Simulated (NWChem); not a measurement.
# Run report: SiH4S, energy and gradient calculation

System: SiH4S, SMILES [SiH3]S.
Method: O3LYP/3-21G, RKS, SMD solvent propanol (NWChem 7.3.0).

The geometry comes from this level: PBE0-D4/def2-TZVP.

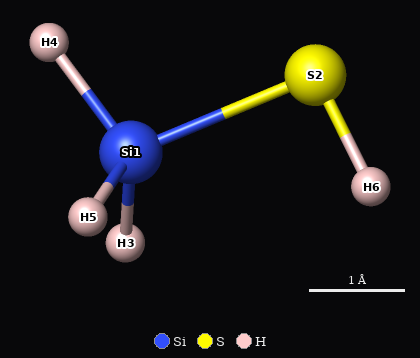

Figure 1. The structure (ball-and-stick view, seen at a tilt; atoms are numbered from 1 in the order of the input).

The input
```
start struct
title "H4SSi O3LYP"
memory 2200 mb
geometry units atomic noautoz
Si    -0.32087550    -0.49775386    -0.82392059
S      1.71454851    -0.02381055     2.63201055
H     -3.07987564    -0.14040665    -0.45655783
H      0.20522426    -3.13373283    -1.61099152
H      0.56653989     1.28728144    -2.79887336
H      0.99418491     2.38729101     2.97121639
end
basis spherical
Si library 3-21G
S library 3-21G
H library 3-21G
end
cosmo
do_cosmo_smd true
solvent propanol
end
dft
xc hyb_gga_xc_o3lyp
mult 1
grid coarse
convergence damp 70 ncydp 5
iterations 50
mulliken
print low
end
set lindep:tol 1e-07
task dft gradient
```

Hardware: 1 thread of AMD EPYC (Zen 3), 192 GiB of memory available, shared host.

Launched with:
```bash
nwchem struct.nw > struct.out
```

What the program printed
```
Northwest Computational Chemistry Package (NWChem) 7.3.0
             --------------------------------------------------------

           Job information
           ---------------

    nwchem branch   = 7.3.0
    use scalapack   = T
    input           = struct.nw
    prefix          = struct.
    data base       = ./struct.db
    status          = startup
    nproc           =        1

           Memory information
           ------------------

    heap     =     72089598 doubles =      550.0 Mbytes
    stack    =     72089595 doubles =      550.0 Mbytes
    global   =    144179200 doubles =     1100.0 Mbytes (distinct from heap & stack)
    total    =    288358393 doubles =     2200.0 Mbytes
    verify   = yes
    hardfail = no

           Directory information
           ---------------------

  0 permanent = .
  0 scratch   = .

                                NWChem Input Module
                                -------------------

                                    H4SSi O3LYP
                                    -----------
 CS  symmetry detected

                             Geometry "geometry" -> ""
                             -------------------------

 Output coordinates in a.u. (scale by  1.000000000 to convert to a.u.)

  No.       Tag          Charge          X              Y              Z
 ---- ---------------- ---------- -------------- -------------- --------------
    1 Si                  14.0000    -0.02930574    -1.94462235     0.00000000
    2 S                   16.0000    -0.11221454     2.09321858     0.00000000
    3 H                    1.0000     1.25681472    -2.95216077    -2.28150202
    4 H                    1.0000    -2.72131475    -2.71773912     0.00000000
    5 H                    1.0000     1.25681472    -2.95216077     2.28150202
    6 H                    1.0000     2.41339840     2.35527636     0.00000000

      Atomic Mass
      -----------

      Si                27.976930
      S                 31.972070
      H                  1.007825

 Effective nuclear repulsion energy (a.u.)      89.2386621486

            Nuclear Dipole moment (a.u.)
            ----------------------------
        X                 Y               Z
 ---------------- ---------------- ----------------
     0.0000000000     0.0000000000     0.0000000000

      Symmetry information
      --------------------

 Group name             Cs
 Group number              2
 Group order               2
 No. of unique centers     5

      Symmetry unique atoms

     1    2    3    4    6

            XYZ format geometry
            -------------------
     6
 geometry
 Si                   -0.01550793    -1.02904991     0.00000000
 S                    -0.05938138     1.10768365     0.00000000
 H                     0.66507776    -1.56221632    -1.20731896
 H                    -1.44005785    -1.43816571     0.00000000
 H                     0.66507776    -1.56221632     1.20731896
 H                     1.27711552     1.24635866     0.00000000

 ==============================================================================
                                internuclear distances
 ------------------------------------------------------------------------------
       center one      |      center two      | atomic units |       a.u.
 ------------------------------------------------------------------------------
    2 S                |   1 Si               |     4.03869  |     4.03869
    3 H                |   1 Si               |     2.80615  |     2.80615
    4 H                |   1 Si               |     2.80083  |     2.80083
    5 H                |   1 Si               |     2.80615  |     2.80615
    6 H                |   2 S                |     2.53917  |     2.53917
 ------------------------------------------------------------------------------
                         number of included internuclear distances:          5
 ==============================================================================

 ==============================================================================
                                 internuclear angles
 ------------------------------------------------------------------------------
        center 1       |       center 2       |       center 3       |  degrees
 ------------------------------------------------------------------------------
    2 S                |   1 Si               |   3 H                |   111.62
    2 S                |   1 Si               |   4 H                |   104.85
    2 S                |   1 Si               |   5 H                |   111.62
    3 H                |   1 Si               |   4 H                |   109.96
    3 H                |   1 Si               |   5 H                |   108.79
    4 H                |   1 Si               |   5 H                |   109.96
    1 Si               |   2 S                |   6 H                |    94.75
 ------------------------------------------------------------------------------
                            number of included internuclear angles:          7
 ==============================================================================

                      Basis "ao basis" -> "" (spherical)
                      -----
  [basis functions not shown]

 Summary of "ao basis" -> "" (spherical)
 ------------------------------------------------------------------------------
       Tag                 Description            Shells   Functions and Types
 ---------------- ------------------------------  ------  ---------------------
 Si                          3-21G                   7       13   4s3p
 S                           3-21G                   7       13   4s3p
 H                           3-21G                   2        2   2s

                                 NWChem DFT Module
                                 -----------------

                                    H4SSi O3LYP

 in cosmo_initialize ...
 calling solv_data for solv:propanol

 solvent parameters
 solvname_short: propanol
 solvname_long:  1-propanol
 dielec:       20.5240
 dielecinf:     1.9182
 nonaqueous SMD model solvent descriptors
 dielec:       20.5240
 sola:          0.3700
 solb:          0.4800
 solc:          0.0000
 solg:         33.5700
 solh:          0.0000
 soln:          1.3850

          ---------------
          -cosmo- solvent
          ---------------
 Cosmo: York-Karplus, doi: 10.1021/jp992097l
 dielectric constant -eps-     =  20.52
 screen = (eps-1)/(eps    )    =   0.95128
 surface charge correction     = lagrangian

   van der Waals surface
 --------------------------

 ---------- ATOMIC COORDINATES (A.U.) ------------ VDWR(ANG.) --
     1   -0.02930574   -1.94462235    0.00000000     2.470
     2   -0.11221454    2.09321858    0.00000000     2.490
     3    1.25681472   -2.95216077   -2.28150202     1.200
     4   -2.72131475   -2.71773912    0.00000000     1.200
     5    1.25681472   -2.95216077    2.28150202     1.200
     6    2.41339840    2.35527636    0.00000000     1.200
 number of segments per atom =        128
 number of   points per atom =        128
 atom (   nspa,  nppa )
 ----------------------
    1 (     82,     0 )       0
    2 (     94,     0 )       0
    3 (     33,     0 )       0
    4 (     30,     0 )       0
    5 (     33,     0 )       0
    6 (     20,     0 )       0
 number of -cosmo- surface points =      292
 molecular surface =    110.742 angstrom**2
 molecular volume  =    112.221 angstrom**3
 -lineq- algorithm             =   0
 -bem- low  level              =   3
 -bem- from -octahedral-
 gaussian surface charge width =   4.50000
 degree of switching           =   1.00000
 switching function tolerance  =   0.00010
 atomic radii =
 --------------
    1 14.000  2.470
    2 16.000  2.490
    3  1.000  1.200
    4  1.000  1.200
    5  1.000  1.200
    6  1.000  1.200
 ...... end of -cosmo- initialization ......

 nat:                     6
 ixmem:                  2111
 calling mnsol_interface()
 G(SMD-CDS) energy (kcal/mol)  =    -1.060
 SMD-CDS SASA (angstrom**2)    =   114.787

  Caching 1-el integrals
   Time after variat. SCF:      0.1

     ---------------------------------------------
      Total Density - Mulliken Population Analysis
     ---------------------------------------------

    Atom       Charge   Shell Charges
 -----------   ------   -------------------------------------------------------
    1 Si  14    13.31   2.00  1.98  5.86  0.70  1.38  0.63  0.76
    2 S   16    16.64   2.00  1.96  5.89  1.00  2.53  0.94  2.32
    3 H    1     1.11   0.41  0.70
    4 H    1     1.10   0.41  0.69
    5 H    1     1.11   0.41  0.70
    6 H    1     0.74   0.34  0.40
   Time prior to 1st pass:      0.1

           Memory utilization after 1st SCF pass:
           Heap Space remaining (MW):       38.19            38187718
          Stack Space remaining (MW):       72.09            72089236

   convergence    iter        energy       DeltaE   RMS-Dens  Diis-err    time
 ---------------- ----- ----------------- --------- --------- ---------  ------
     COSMO gas phase
 d=70,ls=0.0,diis     1   -686.5036290995 -7.76D+02  2.66D-02  2.29D-01     0.2
 d=70,ls=0.0,diis     2   -686.5173195127 -1.37D-02  8.72D-03  8.65D-02     0.3
 d=70,ls=0.0,diis     3   -686.5240588218 -6.74D-03  6.91D-03  4.68D-02     0.3
 d=70,ls=0.0,diis     4   -686.5295818097 -5.52D-03  5.01D-03  2.31D-02     0.4
 d=70,ls=0.0,diis     5   -686.5333202370 -3.74D-03  3.59D-03  1.14D-02     0.5
  Resetting Diis
 d= 0,ls=0.0,diis     6   -686.5358512720 -2.53D-03  2.51D-03  5.59D-03     0.5
 d= 0,ls=0.0,diis     7   -686.5414556777 -5.60D-03  1.53D-05  3.40D-08     0.6
 d= 0,ls=0.0,diis     8   -686.5414556828 -5.13D-09  6.14D-06  1.67D-08     0.7

           Memory utilization after 1st SCF pass:
           Heap Space remaining (MW):       38.19            38186526
          Stack Space remaining (MW):       72.09            72089236

   convergence    iter        energy       DeltaE   RMS-Dens  Diis-err    time
 ---------------- ----- ----------------- --------- --------- ---------  ------
     COSMO solvation phase
 d=70,ls=0.0,diis     1   -686.5468615716 -5.41D-03  4.26D-03  1.26D-03     0.8
 d=70,ls=0.0,diis     2   -686.5470563591 -1.95D-04  2.43D-03  5.01D-04     0.9
 d=70,ls=0.0,diis     3   -686.5471752174 -1.19D-04  1.78D-03  2.50D-04     1.0
 d=70,ls=0.0,diis     4   -686.5472603696 -8.52D-05  1.26D-03  1.24D-04     1.2
 d=70,ls=0.0,diis     5   -686.5473193185 -5.89D-05  8.82D-04  6.06D-05     1.3
 d= 0,ls=0.0,diis     6   -686.5473603054 -4.10D-05  6.18D-04  2.97D-05     1.4
 d= 0,ls=0.0,diis     7   -686.5474549911 -9.47D-05  2.60D-07  1.23D-11     1.5
 d= 0,ls=0.0,diis     8   -686.5474549911 -7.62D-12  1.41D-08  6.58D-14     1.6

         Total DFT energy =     -686.547454991092
      One electron energy =    -1127.115057900597
           Coulomb energy =      399.397055126323
    Exchange-Corr. energy =      -47.995948768225
 Nuclear repulsion energy =       89.238662148591

             COSMO energy =       -0.072165597185

 Numeric. integr. density =       33.999996777663

     Total iterative time =      1.6s

                                COSMO-SMD solvation results
                                ---------------------------

             internal energy in gas <Psi(g)|H|Psi(g)> =      -686.541455682806
         internal energy in solvent <Psi(s)|H|Psi(s)> =      -686.540745429134
                               delta internal energy  =         0.000710253673 (    0.45 kcal/mol)
   total free energy in solvent <Psi(s)|H+V/2|Psi(s)> =      -686.545765250479
 polarization energy contribution <Psi(s)|V/2|Psi(s)> =        -0.005019821345 (   -3.15 kcal/mol)
    total free energy in solvent including G(SMD-CDS) =      -686.547454991092
                       G(SMD-CDS) energy contribution =        -0.001689740614 (   -1.06 kcal/mol)
     1 M fixed-concentration free energy of solvation =        -0.005999308286 (   -3.76 kcal/mol)

                  Occupations of the irreducible representations
                  ----------------------------------------------

                     irrep           alpha         beta
                     --------     --------     --------
                     a'               13.0         13.0
                     a"                4.0          4.0

     ---------------------------------------------
      Total Density - Mulliken Population Analysis
     ---------------------------------------------

    Atom       Charge   Shell Charges
 -----------   ------   -------------------------------------------------------
    1 Si  14    13.47   2.00  1.97  5.86  0.77  1.72  0.55  0.59
    2 S   16    16.46   2.00  1.96  5.88  1.02  2.54  1.00  2.06
    3 H    1     1.08   0.44  0.64
    4 H    1     1.07   0.44  0.63
    5 H    1     1.08   0.44  0.64
    6 H    1     0.85   0.45  0.40

     -------------------------------------------
      Total Density - Lowdin Population Analysis
     -------------------------------------------

    Atom       Charge   Shell Charges
 -----------   ------   -------------------------------------------------------
    1 Si  14    13.63   2.00  1.95  5.79  0.63  1.60  0.51  1.14
    2 S   16    16.28   2.00  1.95  5.82  0.95  2.44  0.82  2.31
    3 H    1     1.07   0.45  0.62
    4 H    1     1.06   0.44  0.61
    5 H    1     1.07   0.45  0.62
    6 H    1     0.89   0.43  0.46

                         DFT ENERGY GRADIENTS

    atom               coordinates                        gradient
                 x          y          z           x          y          z
   1 Si     -0.029306  -1.944622   0.000000    0.003438   0.032037   0.000000
   2 S      -0.112215   2.093219   0.000000    0.009996  -0.028366   0.000000
   3 H       1.256815  -2.952161  -2.281502   -0.001991   0.001263   0.003953
   4 H      -2.721315  -2.717739   0.000000    0.003943   0.001426   0.000000
   5 H       1.256815  -2.952161   2.281502   -0.001991   0.001263  -0.003953
   6 H       2.413398   2.355276   0.000000   -0.013395  -0.007623   0.000000

 Task  times  cpu:        1.9s     wall:        1.9s
 Total times  cpu:        2.0s     wall:        2.0s
```

Results in brief

```json
{"quantity": "outcome", "value": "converged"}
{"quantity": "total energy", "value": "−686.547455 hartree"}
{"quantity": "solvation energy", "value": "−0.005999 hartree"}
{"quantity": "largest force", "value": "1.657 eV/Å"}
{"quantity": "wall time", "value": "2.6 s"}
{"quantity": "peak memory", "value": "0.11 GiB"}
```

Settings chosen away from the usual ones: grid set to coarse (from medium); lindep set to 1e-07; damping set to 70.
